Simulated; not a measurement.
# Single-point calculation of K₃Li

- system: K₃Li (4 atoms in the cell)
- method: DFT PBE, scalar-relativistic, plane waves, PAW, no spin polarisation

The structure derives from a Materials Project entry.

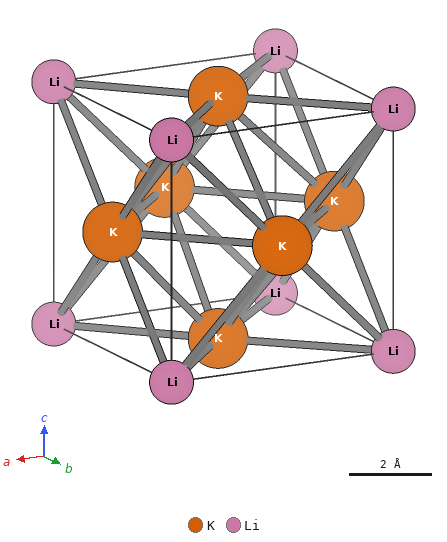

The input geometry (ball-and-stick view of the cell of the calculation, seen at an oblique angle).

### Input
```yaml
crystal:
  lattice:
    - [6.185197, 0.0, 0.0]
    - [0.0, 6.185197, 0.0]
    - [0.0, 0.0, 6.185197]
  atoms:
    - { symbol: K, position: [0.0, 0.5, 0.5] }
    - { symbol: K, position: [0.5, 0.0, 0.5] }
    - { symbol: K, position: [0.5242514507, 0.5, 0.0] }
    - { symbol: Li, position: [0.0, 0.0, 0.0] }
basis:
  ecutwfc: 420
  fft_grid_basis: typed
kpoints:
  mp_grid: { grid: [6, 6, 6] }
hamiltonian:
  xc: pbe
scf:
  occupations: { method: gaussian, width: 0.05 }
output:
  forces: true
  stress: true
  eigenvalues: true
  bader: true
  write_density: true
  volumetric_format: npy
```

Run as:
```bash
dft run input.yaml --threads 1 --pin off --max-ram 2560MiB --backend cpu --events-out ev --progress --plain --runs-dir out
```

### Log
```
Engine: dft, aarch64-unknown-linux-gnu
Pseudopotentials: kind: paw
Pseudopotential: K, paw, valence charge 9, recommended cutoff 420 eV (normal), K.paw
Pseudopotential: Li, paw, valence charge 3, recommended cutoff 420 eV (normal), Li.paw
Functional definition: PBE
  parameter kappa = 0.804
  parameter beta = 0.06672455060314922
  exchange = pbe_x(kappa = kappa, mu = beta*pi^2/3)
  correlation = pbe_c(beta = beta)
Crystal: 4 atoms, lattice volume = 236.625 Å³
Basis set: ecut = 420 eV, 4625 PW (Γ), exchange–correlation on 90×90×90 points (8 copies of the dense FFT grid, shifted against one another)
Bands: 19, of which v1, the nominal top of the filled ones, is band 15 counted from 1 (14 counted from 0)
Symmetry: 4 space group operations
Space group: Pmm2 (ITA 25), of the structure as read, at distance tolerance 6.2e-5 Å
k-points: 64 of 216 (time reversal used)
Non-local potential: K, projectors of the file, l = 0: 3, l = 1: 2, l = 2: 2
Non-local potential: Li, projectors of the file, l = 0: 3, l = 1: 2, l = 2: 1
PAW form: soft (Blöchl's): semilocal exchange-correlation on the pseudo side does not see the compensation charge
PAW one-centre angular grid: K, 110 points (default); XC on 64 Gauss nodes
PAW one-centre angular grid: Li, 110 points (default); XC on 64 Gauss nodes
Initial density: superposition of atomic densities (neutral atoms: chi_scale 0, normalization atom), corrected by the library's trained network
Initial wavefunctions: pseudopotential atomic-orbital guess
Functional: x = pbe(κ = 0.804, μ = 0.2195149727645171), c = pbe(β = 0.06672455060314922)
SCF iter   1: F=—  HF=-4817.606365 eV  |F-HF|=—  |Δ(HF+E_count)|=         —  Δρ=5.46e-4  dr2=9.57e-4  ethr=1.77e-3  ⟨swp⟩=6.4  Hψ=6806  notcnv=0
preconditioner: auto → Resta (q_TF=auto, 1.934 Å⁻¹)  ε∞=6.7  [insulator: Δε(μ)=0.096 eV  Ē_g=2.029 eV  σ=0.050 eV  W_gap=0.58  n_scr=26 (ndim 8)  ℏωp=4.8 eV  f_vac=0.000  D(μ)=3.15/eV (n_scr^D=18)  ε∞_Penn≈6.7]
SCF iter   2: F=—  HF=-4817.605922 eV  |F-HF|=—  |Δ(HF+E_count)|=   4.43e-4  Δρ=2.86e-4  dr2=2.92e-4  ethr=3.19e-6  ⟨swp⟩=2.9  Hψ=2701  notcnv=0
SCF iter   3: F=—  HF=-4817.606127 eV  |F-HF|=—  |Δ(HF+E_count)|=   2.04e-4  Δρ=6.62e-5  dr2=2.09e-5  ethr=9.73e-7  ⟨swp⟩=2.3  Hψ=1957  notcnv=0
SCF iter   4: F=—  HF=-4817.606071 eV  |F-HF|=—  |Δ(HF+E_count)|=   5.53e-5  Δρ=1.72e-5  dr2=5.61e-7  ethr=6.97e-8  ⟨swp⟩=2.0  Hψ=1341  notcnv=0
iter 5 did not close the SCF: its close was put off for the readings that it lacked (scf_convergence_deferred on its scf_iter line)
SCF iter   5: F=-4817.606072 eV  HF=-4817.606072 eV  |F-HF|=2.19e-8  |Δ(HF+E_count)|=   1.98e-7  Δρ=4.61e-6  dr2=7.90e-8  ethr=1.87e-9  ⟨swp⟩=2.0  Hψ=2173  notcnv=0
SCF iter   6: F=-4817.606072 eV  HF=-4817.606072 eV  |F-HF|=2.67e-9  |Δ(HF+E_count)|=   3.52e-8  Δρ=1.27e-6  dr2=6.80e-9  ethr=2.63e-10  ⟨swp⟩=3.4  Hψ=4912  notcnv=0
SCF 1 converged in 6 iterations: F = -4817.606072 eV  dr2 = 6.80e-9
  greatest PAW one-centre occupation: 1.000 electrons in one spin orbital (limit 2), on the Li atom at site 3 (counted from 0), in its partial waves of l = 0
SCF converged after 6 iterations
Free energy (F): -4817.606072 eV
Harris-Foulkes:  -4817.606072 eV  (|F-HF|=2.67e-9)
Internal energy: -4817.602133 eV  (E = F + TS)
E sigma→0 (E₀):  -4817.604103 eV
Entropy (-TS):   -0.003938 eV (-0.985 meV/atom)
Fermi energy:    1.701946 eV
--- Per-component energies (eV) ---
  E_band       = -518.083132
  E_kinetic    = 777.276974
  E_local      = -2403.160590  (includes V_loc(G=0)·N_el)
  E_nonlocal   = 5.459103
  E_hartree    = 851.621891
  E_xc         = -410.961624
  E_vxc        = -501.589440  (∫ρ·V_xc dr)
  E_paw        = -2366.536144  (= ΣΔE_a)
  E_vpaw       = -99.314342  (= ΣTr[D̂ρ^β])
  E_aug_tail   = 0.000006  (compensation charges beyond the density's cutoff)
  E_ewald      = -1271.301750
  E_smearing   = -0.003938  (= −TS)
  E_closure    = -0.000000  (closes the sum)
  Σ components = -4817.606072   (vs F -4817.606072, Δ=0.00e0)
--- Forces (eV/Å), atoms counted from 1 ---
  atom   1  K      0.05871191     0.00000000     0.00000000
  atom   2  K     -0.01068162     0.00000000     0.00000000
  atom   3  K     -0.06623893     0.00000000     0.00000000
  atom   4  Li     0.01820650     0.00000000     0.00000000
  max |Σ_I F_I| component: 2.14e-6 eV/Å
--- Stress (GPa, compression-positive) ---
       -0.011374       0.000000       0.000000
        0.000000      -0.012483       0.000000
        0.000000       0.000000      -0.007007
  P = ⅓ Tr σ = -0.0103 GPa (-0.103 kbar)
--- Band table (eV; the first three rows and the last of 64) ---
  k-point 0: bands = ["-46.1550", "-30.2710", "-30.2612", "-30.2594", "-13.8107", "-13.8102", "-13.8082", "-13.7321", "-13.7318", "-13.7313", "-13.7133", "-13.7132", "-13.7129", "-0.6223", "2.3338", "3.0928", "3.1035", "3.1047", "3.2438"]
  k-point 1: bands = ["-46.1550", "-30.2704", "-30.2616", "-30.2595", "-13.8093", "-13.8050", "-13.8032", "-13.7357", "-13.7332", "-13.7293", "-13.7191", "-13.7155", "-13.7148", "-0.5020", "1.9716", "2.6944", "3.1203", "3.1265", "3.3769"]
  k-point 2: bands = ["-46.1550", "-30.2688", "-30.2630", "-30.2598", "-13.8033", "-13.7978", "-13.7881", "-13.7429", "-13.7367", "-13.7341", "-13.7282", "-13.7192", "-13.7178", "-0.1492", "1.1518", "2.8627", "3.1777", "3.1807", "3.6935"]
  k-point 63: bands = ["-46.1550", "-30.2653", "-30.2642", "-30.2619", "-13.8585", "-13.7828", "-13.7801", "-13.7792", "-13.7365", "-13.7359", "-13.7014", "-13.7006", "-13.7003", "1.5699", "2.2105", "2.2144", "2.2180", "2.4643", "2.4692"]
--- Bader charges: 4 sites ---
  site symbol  charge [e]  shift [e] shared [e]
     0      K      0.3740     0.0000     0.3279
     1      K      0.3784     0.0000     0.3306
     2      K      0.3777     0.0000     0.3286
     3     Li     -0.9871     0.0000    -0.9871
  maxima off the nuclei: 1, with 0.1429 electrons
  on the straight line to a nucleus their density falls by 2.3e-3 of itself; PAW files or a low cutoff
  can make one that falls by little (a run on other files and one at a higher cutoff tell): if they did, read the shared
  charge, to which what the maxima have on the atom's side is counted
  estimated error of the sums over rays = 2.9e-4 e
```

### Summary

- outcome: converged
- space group (tolerance 0.01 Å): Pmm2 (25)
- electrons treated: 30
- free energy: −4817.6061 eV
- Fermi energy: 1.702 eV
- gap on the k-point mesh: none (metallic)
- pressure: −0.01 GPa
- largest force (length of the vector): 0.066 eV/Å
- hardware: 1 thread of Arm Neoverse V1, 24 GiB of memory available, shared host
- wall time: 39 s
- peak memory: 0.51 GiB
